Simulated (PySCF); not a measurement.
# Argon: the same states on changed settings

These states were run before on sound settings. What differs here: basis STO-3G, all-electron and non-relativistic, unsound on purpose. What does it move?

The numbers are computed with PySCF 2.14.0 (unrestricted determinants in a Gaussian basis, no spin-orbit coupling in the energies), except any that are marked as measured or tabulated.

### Step 1. Starting point

* Element: argon (Z = 18)
* Basis: STO-3G (3s2p, 9 functions)
* Hamiltonian: the non-relativistic Hamiltonian (point nucleus)
* State 1: Ar⁺: [Ne] 3s2 3p5, 2P determinant
* State 2: Ar²⁺: [Ne] 3s2 3p4, high-spin 3P determinant
* Methods: UHF, LDA, M06-2X, MP2, CCSD(T)
* Core shells frozen in the correlated runs: valence: [Ne] (for Ar⁺)

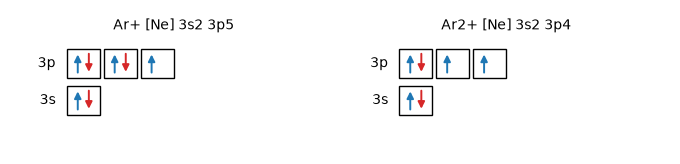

Occupation of the outer shells (arrows by Hund's rule).

The sound run (Sapporo-DZP-2012, scalar relativity by spin-free X2C-1e, symmetry-adapted start, fine grid, valence correlation) gave:

| species | method | energy (hartree) |
| --- | --- | --- |
| Ar⁺ | UHF | -527.81441 |
| Ar⁺ | LDA | -526.88523 |
| Ar⁺ | M06-2X | -528.49003 |
| Ar⁺ | MP2 (valence) | -527.93513 |
| Ar⁺ | CCSD(T) (valence) | -527.95639 |
| Ar²⁺ | UHF | -526.84428 |
| Ar²⁺ | LDA | -525.86168 |
| Ar²⁺ | M06-2X | -527.47135 |
| Ar²⁺ | MP2 (valence) | -526.93855 |
| Ar²⁺ | CCSD(T) (valence) | -526.96230 |

One driver process ran all states and methods and kept the integrals in memory. Each run is shown as the PySCF script that is equivalent to it; the logs are those of the runs themselves. The driver starts from symmetry-adapted Hartree-Fock orbitals, holds the occupation by maximum overlap and uses a logarithmic radial grid for functionals, so a plain start would take other cycles.

The driver's launch:

```bash
OMP_NUM_THREADS=1 python atomrun2.py TASK.json OUT
```

The integrals over 9 functions and the set-up took 0.1 s of CPU time.

### Step 2. Changed run, Ar⁺: the ladder of methods

UHF:

input.py

```python
from pyscf import gto, scf, dft, mp, cc
import basis_set_exchange as bse
mol = gto.M(atom="Ar 0 0 0", charge=1, spin=1, symmetry="D2h",
            basis=gto.basis.parse(bse.get_basis("STO-3G", elements=["Ar"], fmt="nwchem", header=False)))
mf = scf.UHF(mol)
mf.irrep_nelec = {'Ag': (3, 3), 'B1u': (2, 2), 'B2u': (2, 2), 'B3u': (2, 1)}
mf.kernel()
```

Standard output:

```text
damping factor = 0
level_shift factor = 0
DIIS = <class 'pyscf.scf.diis.CDIIS'>
diis_start_cycle = 1
diis_space = 10
diis_damp = 0
SCF conv_tol = 1e-09
SCF conv_tol_grad = None
number electrons alpha = 9  beta = 8
cycle= 1 E= -520.726939346993  delta_E= -1.14e-13  |g|= 1.77e-15  |ddm|= 1.8e-15
converged SCF energy = -520.726939346993  <S^2> = 0.75  2S+1 = 2
```

Time after the integrals: 0.05 s (1 thread of Neoverse-N1, shared host).

Orbital energies by shell (radii are means over both spins):

```csv
shell,electrons,mean orbital energy (eV),spread (eV),rms radius (bohr)
1s α,1,-3213.4,0,0.101
1s β,1,-3213.1,0,0.101
2s α,1,-349.00,0,0.436
2s β,1,-348.67,0,0.436
2p α,3,-274.38,0.792,0.417
2p β,3,-273.84,0.402,0.417
3s α,1,-47.396,0,1.64
3s β,1,-43.702,0,1.64
3p α,3,-29.471,2.032,1.64
3p β,2,-27.778,0,1.64
```

⟨S²⟩ = 0.750, ⟨L²⟩ = 2.00.

LDA:

input.py differs from the last one in:

```diff
@@ -4,3 +4,3 @@
             basis=gto.basis.parse(bse.get_basis("STO-3G", elements=["Ar"], fmt="nwchem", header=False)))
-mf = scf.UHF(mol)
+mf = dft.UKS(mol, xc="LDA,VWN")
 mf.irrep_nelec = {'Ag': (3, 3), 'B1u': (2, 2), 'B2u': (2, 2), 'B3u': (2, 1)}
```

Standard output:

```text
damping factor = 0
level_shift factor = 0
DIIS = <class 'pyscf.scf.diis.CDIIS'>
diis_start_cycle = 1
diis_space = 10
diis_damp = 0
SCF conv_tol = 1e-09
SCF conv_tol_grad = None
number electrons alpha = 9  beta = 8
XC functionals = LDA,VWN
    P. A. M. Dirac.,  Math. Proc. Cambridge Philos. Soc. 26, 376 (1930)
    F. Bloch.,  Z. Phys. 57, 545 (1929)
    S. H. Vosko, L. Wilk, and M. Nusair.,  Can. J. Phys. 58, 1200 (1980)
cycle= 1 E= -519.651108029829  delta_E= -0.0003  |g|= 0.000414  |ddm|= 0.00941
cycle= 2 E= -519.651108050717  delta_E= -2.09e-08  |g|= 3.51e-06  |ddm|= 7.84e-05
cycle= 3 E= -519.651108050719  delta_E= -1.71e-12  |g|= 4.41e-12  |ddm|= 6.61e-07
converged SCF energy = -519.651108050719  <S^2> = 0.75  2S+1 = 2
```

Time after the integrals: 0.04 s (1 thread of Neoverse-N1, shared host).

M06-2X:

input.py differs from the last one in:

```diff
@@ -4,3 +4,3 @@
             basis=gto.basis.parse(bse.get_basis("STO-3G", elements=["Ar"], fmt="nwchem", header=False)))
-mf = dft.UKS(mol, xc="LDA,VWN")
+mf = dft.UKS(mol, xc="M062X")
 mf.irrep_nelec = {'Ag': (3, 3), 'B1u': (2, 2), 'B2u': (2, 2), 'B3u': (2, 1)}
```

Standard output:

```text
damping factor = 0
level_shift factor = 0
DIIS = <class 'pyscf.scf.diis.CDIIS'>
diis_start_cycle = 1
diis_space = 10
diis_damp = 0
SCF conv_tol = 1e-09
SCF conv_tol_grad = None
number electrons alpha = 9  beta = 8
XC functionals = M062X
    Y. Zhao and D. G. Truhlar.,  Theor. Chem. Acc. 120, 215 (2008)
    Y. Zhao and D. G. Truhlar.,  Theor. Chem. Acc. 120, 215 (2008)
cycle= 1 E= -521.333293530859  delta_E= -5.82e-05  |g|= 0.000875  |ddm|= 0.00388
cycle= 2 E= -521.333293620969  delta_E= -9.01e-08  |g|= 3.44e-05  |ddm|= 0.000153
cycle= 3 E= -521.333293621109  delta_E= -1.39e-10  |g|= 7.59e-11  |ddm|= 6.25e-06
converged SCF energy = -521.333293621109  <S^2> = 0.75  2S+1 = 2
```

Time after the integrals: 0.1 s (1 thread of Neoverse-N1, shared host).

MP2 (valence):

input.py differs from the last one in:

```diff
@@ -4,4 +4,5 @@
             basis=gto.basis.parse(bse.get_basis("STO-3G", elements=["Ar"], fmt="nwchem", header=False)))
-mf = dft.UKS(mol, xc="M062X")
+mf = scf.UHF(mol)
 mf.irrep_nelec = {'Ag': (3, 3), 'B1u': (2, 2), 'B2u': (2, 2), 'B3u': (2, 1)}
 mf.kernel()
+mp.UMP2(mf, frozen=5).kernel()
```

No log was kept for this step.

It took 0.01 s on 1 thread of Neoverse-N1, shared host, the integrals not counted.

With 7 electrons correlated, the MP2 correlation energy is 0.00000 hartree (0.00000 same spin, 0.00000 opposite spin); the SCS form gives 0.00000. Largest pairs of shells: 3s-3s 0.0000, 3s-3p 0.0000, 3p-3p 0.0000.

CCSD(T) (valence):

The driver printed no log here.

This run broke off and gave no energy.

### Step 3. Changed run, Ar²⁺, method by method

UHF:

input.py

```python
from pyscf import gto, scf, dft, mp, cc
import basis_set_exchange as bse
mol = gto.M(atom="Ar 0 0 0", charge=2, spin=2, symmetry="D2h",
            basis=gto.basis.parse(bse.get_basis("STO-3G", elements=["Ar"], fmt="nwchem", header=False)))
mf = scf.UHF(mol)
mf.irrep_nelec = {'Ag': (3, 3), 'B1u': (2, 1), 'B2u': (2, 2), 'B3u': (2, 1)}
mf.kernel()
```

Standard output:

```text
damping factor = 0
level_shift factor = 0
DIIS = <class 'pyscf.scf.diis.CDIIS'>
diis_start_cycle = 1
diis_space = 10
diis_damp = 0
SCF conv_tol = 1e-09
SCF conv_tol_grad = None
number electrons alpha = 9  beta = 7
cycle= 1 E= -519.70618435439  delta_E= -2.96e-12  |g|= 3.65e-07  |ddm|= 8.17e-07
converged SCF energy = -519.70618435439  <S^2> = 2  2S+1 = 3
```

Time after the integrals: 0.04 s (1 thread of Neoverse-N1, shared host).

Orbital energies by shell (radii are means over both spins):

```
shell  electrons  mean orbital energy (eV)  spread (eV)  rms radius (bohr)
 1s α          1                   -3235.7            0              0.101
 1s β          1                   -3235.2            0              0.101
 2s α          1                   -369.91            0              0.435
 2s β          1                   -369.26            0              0.435
 2p α          3                   -295.39        0.786              0.416
 2p β          3                   -294.35        0.377              0.416
 3s α          1                   -63.373            0               1.64
 3s β          1                   -55.981            0               1.64
 3p α          3                   -45.442        2.034               1.64
 3p β          1                   -42.051            0               1.64
```

⟨S²⟩ = 2.000, ⟨L²⟩ = 2.00.

LDA:

input.py differs from the last one in:

```diff
@@ -4,3 +4,3 @@
             basis=gto.basis.parse(bse.get_basis("STO-3G", elements=["Ar"], fmt="nwchem", header=False)))
-mf = scf.UHF(mol)
+mf = dft.UKS(mol, xc="LDA,VWN")
 mf.irrep_nelec = {'Ag': (3, 3), 'B1u': (2, 1), 'B2u': (2, 2), 'B3u': (2, 1)}
```

Standard output:

```text
damping factor = 0
level_shift factor = 0
DIIS = <class 'pyscf.scf.diis.CDIIS'>
diis_start_cycle = 1
diis_space = 10
diis_damp = 0
SCF conv_tol = 1e-09
SCF conv_tol_grad = None
number electrons alpha = 9  beta = 7
XC functionals = LDA,VWN
    P. A. M. Dirac.,  Math. Proc. Cambridge Philos. Soc. 26, 376 (1930)
    F. Bloch.,  Z. Phys. 57, 545 (1929)
    S. H. Vosko, L. Wilk, and M. Nusair.,  Can. J. Phys. 58, 1200 (1980)
cycle= 1 E= -518.578169881926  delta_E= -0.000548  |g|= 0.00108  |ddm|= 0.0126
cycle= 2 E= -518.578170019059  delta_E= -1.37e-07  |g|= 1.74e-05  |ddm|= 0.000199
cycle= 3 E= -518.578170019094  delta_E= -3.55e-11  |g|= 7.1e-11  |ddm|= 3.15e-06
converged SCF energy = -518.578170019094  <S^2> = 2  2S+1 = 3
```

Time after the integrals: 0.04 s (1 thread of Neoverse-N1, shared host).

M06-2X:

input.py differs from the last one in:

```diff
@@ -4,3 +4,3 @@
             basis=gto.basis.parse(bse.get_basis("STO-3G", elements=["Ar"], fmt="nwchem", header=False)))
-mf = dft.UKS(mol, xc="LDA,VWN")
+mf = dft.UKS(mol, xc="M062X")
 mf.irrep_nelec = {'Ag': (3, 3), 'B1u': (2, 1), 'B2u': (2, 2), 'B3u': (2, 1)}
```

Standard output:

```text
damping factor = 0
level_shift factor = 0
DIIS = <class 'pyscf.scf.diis.CDIIS'>
diis_start_cycle = 1
diis_space = 10
diis_damp = 0
SCF conv_tol = 1e-09
SCF conv_tol_grad = None
number electrons alpha = 9  beta = 7
XC functionals = M062X
    Y. Zhao and D. G. Truhlar.,  Theor. Chem. Acc. 120, 215 (2008)
    Y. Zhao and D. G. Truhlar.,  Theor. Chem. Acc. 120, 215 (2008)
cycle= 1 E= -520.262632341015  delta_E= -0.000117  |g|= 0.00102  |ddm|= 0.00546
cycle= 2 E= -520.262632458181  delta_E= -1.17e-07  |g|= 3.2e-05  |ddm|= 0.000173
cycle= 3 E= -520.262632458297  delta_E= -1.17e-10  |g|= 1.28e-10  |ddm|= 5.61e-06
converged SCF energy = -520.262632458297  <S^2> = 2  2S+1 = 3
```

It took 0.1 s on 1 thread of Neoverse-N1, shared host, the integrals not counted.

MP2 (valence):

input.py differs from the last one in:

```diff
@@ -4,4 +4,5 @@
             basis=gto.basis.parse(bse.get_basis("STO-3G", elements=["Ar"], fmt="nwchem", header=False)))
-mf = dft.UKS(mol, xc="M062X")
+mf = scf.UHF(mol)
 mf.irrep_nelec = {'Ag': (3, 3), 'B1u': (2, 1), 'B2u': (2, 2), 'B3u': (2, 1)}
 mf.kernel()
+mp.UMP2(mf, frozen=5).kernel()
```

This step left no log, only its results.

It took 0.01 s on 1 thread of Neoverse-N1, shared host, the integrals not counted.

With 6 electrons correlated, the MP2 correlation energy is 0.00000 hartree (0.00000 same spin, 0.00000 opposite spin); the SCS form gives 0.00000. Largest pairs of shells: 3s-3s 0.0000, 3s-3p 0.0000, 3p-3p 0.0000.

CCSD(T) (valence):

No log was kept for this step.

This run broke off and gave no energy.

### Step 4. What moved

| species | method | converged | energy less sound run (eV) |
| --- | --- | --- | --- |
| Ar⁺ | UHF | yes | +192.8600 |
| Ar⁺ | LDA | yes | +196.8505 |
| Ar⁺ | M06-2X | yes | +194.7447 |
| Ar⁺ | MP2 (valence) | yes | +196.1448 |
| Ar²⁺ | UHF | yes | +194.2375 |
| Ar²⁺ | LDA | yes | +198.1944 |
| Ar²⁺ | M06-2X | yes | +196.1593 |
| Ar²⁺ | MP2 (valence) | yes | +196.8026 |

Ionisation energy of Ar⁺:

```csv
method,sound run (eV),changed run (eV),shift (eV)
UHF,26.399,27.776,+1.378
LDA,27.852,29.196,+1.344
M06-2X,27.720,29.134,+1.415
MP2,27.118,27.776,+0.658
SCS-MP2,27.078,27.776,+0.698
```

Not in this table, because a run did not converge or left the intended configuration: CCSD(T).

### Step 5. Summary of results

| quantity | value |
| --- | --- |
| change | basis STO-3G, all-electron and non-relativistic |
| runs converged | 8 of 10 |
| largest shift of a converged total energy | 198 eV |
| largest shift of the ionisation energy among the methods in its table | +1.415 eV (M06-2X) |

**Reading.** The ionisation energy moves by up to 1.41 eV, at M06-2X. A minimal basis describes the outer orbitals poorly and leaves little room for correlation. The Hamiltonian changed with the basis, so the totals do not compare. The setting is unsound on purpose, so these numbers are no properties of the atom.
